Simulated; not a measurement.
**CH3BN2: reading failed and doubtful runs**

3 inputs were typed for CH3BN2. Each is run as it stands; the log then has to tell whether the result can be used.

Computed with an electronic-structure code, Gaussian basis. Level: the settings change from run to run.

## Step 1: The molecule

The geometry comes from an earlier relaxation with PBE0-D4 in a triple-zeta def2 set; it is a stationary point, not always the lowest conformer.

7 atoms, charge 0, spin multiplicity 1.

Atoms are counted from 1 here; the program's logs count them from 0.

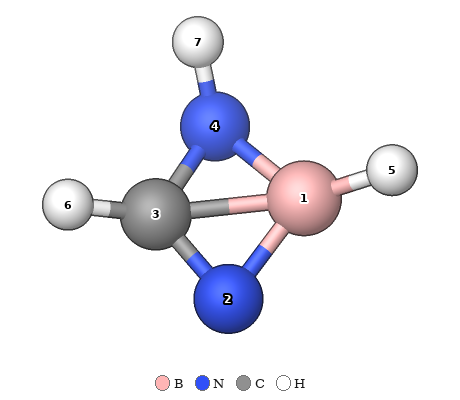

The structure; boron pink, nitrogen blue, carbon grey, hydrogen white; atoms are numbered from 1 in the order of the file.

## Step 2: Attempt 1

in.yaml reads:

```yaml
crystal:
  periodic: [false, false, false]
  atoms:
    - {symbol: B, position_ang: [-0.309443, 0.456550, -0.373874]}
    - {symbol: N, position_ang: [-0.835623, 0.145948, 0.456009]}
    - {symbol: C, position_ang: [-0.049348, -0.252159, 0.456008]}
    - {symbol: N, position_ang: [0.534381, 0.158507, 0.006602]}
    - {symbol: H, position_ang: [-0.546156, 0.514865, -0.992897]}
    - {symbol: H, position_ang: [0.057017, -0.838278, 0.857189]}
    - {symbol: H, position_ang: [1.111243, -0.161012, -0.301326]}
basis:
  gaussian: {orbitals: ANO-RCC-VTZP}
total_charge: 1
magnetization: {spin_polarized: true, initial_magnetization: 1}
hamiltonian: {xc: {name: BLYP}, dispersion: d4}
```

On the command line:

```console
> dft run in.yaml --threads 2 --pin off --events-out ev --progress --plain --max-ram 4352MiB
```

Output:

```text
Functional definition: BLYP
  name "BLYP"
  cite "Becke, Phys. Rev. A 38, 3098 (1988) doi:10.1103/PhysRevA.38.3098"
  cite "Lee, Yang & Parr, Phys. Rev. B 37, 785 (1988) doi:10.1103/PhysRevB.37.785"
  parameter beta = 0.0042
  parameter a = 0.04918
  parameter b = 0.132
  parameter c = 0.2533
  parameter d = 0.349
  exchange = b88_x(beta = beta)
  correlation = lyp_c(a = a, b = b, c = c, d = d)
1114 factors; their error is unknown
mean field evaluation 1: about -4608.3993 eV, gradient 1.3e2 eV
mean field evaluation 2: about -4529.6186 eV, gradient 1.9e2 eV
mean field evaluation 4: about -4657.9526 eV, gradient 2.4e1 eV
mean field evaluation 8: about -4659.9984 eV, gradient 1.1e-1 eV
mean field evaluation 16: about -4659.9642 eV, gradient 2.0e-3 eV
mean field -4659.96415547 eV, -171.2505240763 hartree, gradient 4.2e-5 eV, S^2 0.751790; 1 other end points of the search recorded, 0 dependent functions left out
reference -4659.96443530 eV, -171.2505343601 hartree; 14, 13 occupied and 148, 149 virtual orbitals, 1114 factors
Total energy: -4660.16983964 eV, -171.2580828303 hartree
Relativity: scalar
```

Run time: 6 s. Hardware: 2 threads of Arm Neoverse V1, shared host.

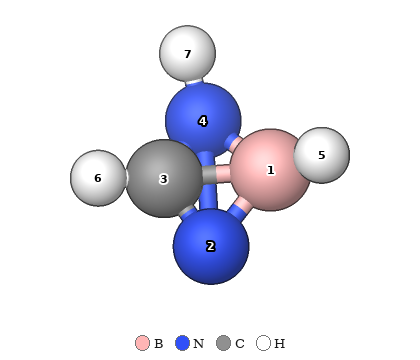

The geometry of this input.

**Diagnosis.** It ended without an error, which proves nothing about the input. The geometry is squeezed well below its size. The shortest distance is 0.67 Å (B1–H5), against 1.02 Å in the relaxed molecule. It also asks for charge 1 and multiplicity 2, another species or state than the molecule above. Its energy is no property of the relaxed molecule. Cure: use the relaxed coordinates, and set charge and spin to those of the species named.

## Step 3: Attempt 2

in.yaml reads:

```yaml
crystal:
  periodic: [false, false, false]
  atoms:
    - {symbol: B, position_ang: [-0.442061, 0.652214, -0.534106]}
    - {symbol: N, position_ang: [-1.193747, 0.243247, 0.651442]}
    - {symbol: C, position_ang: [-0.082246, -0.420266, 0.760014]}
    - {symbol: N, position_ang: [0.890635, 0.264179, 0.009432]}
    - {symbol: H, position_ang: [-0.780223, 0.858109, -1.654828]}
    - {symbol: H, position_ang: [0.081453, -1.397130, 1.224556]}
    - {symbol: H, position_ang: [1.587490, -0.268353, -0.502210]}
basis:
  gaussian: {orbitals: cc-pVDZ}
magnetization: {spin_polarized: true, initial_magnetization: 8}
hamiltonian: {xc: {name: SVWN5}}
output: {forces: true}
```

Same command.

Output, cut to the lines that bear on the results:

```text
Functional definition: SVWN5
  name "SVWN5"
  cite "Dirac, Proc. Camb. Phil. Soc. 26, 376 (1930) doi:10.1017/S0305004100016108"
  cite "Slater, Phys. Rev. 81, 385 (1951) doi:10.1103/PhysRev.81.385"
  cite "Vosko, Wilk & Nusair, Can. J. Phys. 58, 1200 (1980) doi:10.1139/p80-159"
[...]
904 factors; their error is unknown
[...]
mean field -4669.40662070 eV, -171.5975282732 hartree, gradient 3.3e-6 eV, S^2 20.003822; 10 other end points of the search recorded, 0 dependent functions left out
[...]
reference -4669.40664854 eV, -171.5975292963 hartree; 18, 10 occupied and 53, 61 virtual orbitals, 904 factors
Total energy: -4669.40664854 eV, -171.5975292963 hartree
Atom 0 at    -0.442061     0.652214    -0.534106 Å, force    -0.647229     5.593237    -3.317388 eV/Å
Atom 1 at    -1.193747     0.243247     0.651442 Å, force    -7.000971     1.685235     1.041084 eV/Å
Atom 2 at    -0.082246    -0.420266     0.760014 Å, force     5.092313     0.106207     3.251740 eV/Å
Atom 3 at     0.890635     0.264179     0.009432 Å, force     0.070799     1.715684     4.953586 eV/Å
Atom 4 at    -0.780223     0.858109    -1.654828 Å, force    -2.886656     0.152234    -4.521319 eV/Å
Atom 5 at     0.081453    -1.397130     1.224556 Å, force     0.580722    -5.943779     1.940991 eV/Å
Atom 6 at     1.587490    -0.268353    -0.502210 Å, force     4.791020    -3.308818    -3.348695 eV/Å
Dipole moment:    -0.476229     0.388086     0.107546 e Å
```

Wall time 2.5 s (2 threads of Arm Neoverse V1, shared host).

Diagnosis: It ended without an error, which proves nothing about the input. The spin is set far too high for this molecule. It asks for 8 unpaired electrons; the ground state has 0. Its energy belongs to an excited spin state, not the ground state. To mend it, set initial_magnetization back to that of the ground state.

## Step 4: Attempt 3

in.yaml reads:

```yaml
crystal:
  periodic: [false, false, false]
  atoms:
    - {symbol: B, position_ang: [-0.442061, 0.652214, -0.534106]}
    - {symbol: N, position_ang: [-1.193747, 0.243247, 0.651442]}
    - {symbol: C, position_ang: [-0.082246, -0.420266, 0.760014]}
    - {symbol: N, position_ang: [0.890635, 0.264179, 0.009432]}
    - {symbol: H, position_ang: [-0.780223, 0.858109, -1.654828]}
    - {symbol: H, position_ang: [0.081453, -1.397130, 1.224556]}
    - {symbol: H, position_ang: [1.587490, -0.268353, -0.502210]}
basis:
  gaussian: {orbitals: STO-3G}
magnetization: {spin_polarized: true, initial_magnetization: 1}
hamiltonian: {xc: {name: B2GP-PLYP}}
output: {forces: true}
```

The command is unchanged.

Output:

```text
Error: a molecule whose nuclei and cores have a total charge of 28 cannot have a net charge of 0 together with 1 unpaired electrons
```

Run time: 0.05 s. Hardware: 2 threads of Arm Neoverse V1, shared host.

Diagnosis: The program refused the input. The number of unpaired electrons doesn't fit the electron count. Fix: make charge and initial_magnetization agree: an even electron count takes an even number of unpaired electrons.

## Step 5: Summary

```
attempt              level      ended                                                            cause    time
      1  BLYP/ANO-RCC-VTZP  converged                     the geometry is squeezed well below its size     6 s
      2      SVWN5/cc-pVDZ  converged                   the spin is set far too high for this molecule   2.5 s
      3   B2GP-PLYP/STO-3G    refused  the number of unpaired electrons doesn't fit the electron count  0.05 s
```

**Reading.** 2 converged, 1 refused. A refusal costs next to no computing time. The dangerous case is the input that converges on a wrong geometry, charge, spin, basis or grid: often only a look at the input shows it.
